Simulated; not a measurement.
# Reflectivity of WS₂

Tungstenite (WS₂) in the hexagonal space group P6₃/mmc, a = 3.180 Å and c = 12.500 Å. The response was computed with r²SCAN, for independent particles, on a mesh of 9 × 9 × 2 k-points, with Gaussian lines of 0.17 eV full width. The curve follows from the dielectric function for the field across the optic axis.

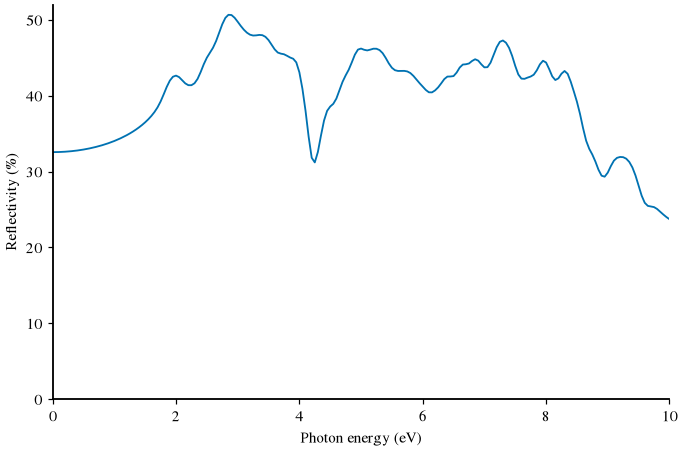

At normal incidence a surface in air reflects 34.0 % of light of 1.0 eV. In the range shown reflectivity peaks at 2.9 eV with 51 %.

Small bumps, above all near the onset, can be left over from the k-mesh. Excitons are missing, so measured absorption is stronger near its onset. Local fields are left out too. The smallest gap of all, 1.30 eV on the mesh, is indirect; the weak absorption that sets in there needs phonons and is missing here. r²SCAN as a rule gives too small a gap, while the missing spin–orbit coupling, sizeable for W, as a rule widens it.

Run time: 96 s on 4 threads of Arm Neoverse V1, shared host (SCF and optical response, r2SCAN, WS2, 6 atoms, k-mesh 8×8×2, cutoff 500 eV, dense mesh 9×9×2).
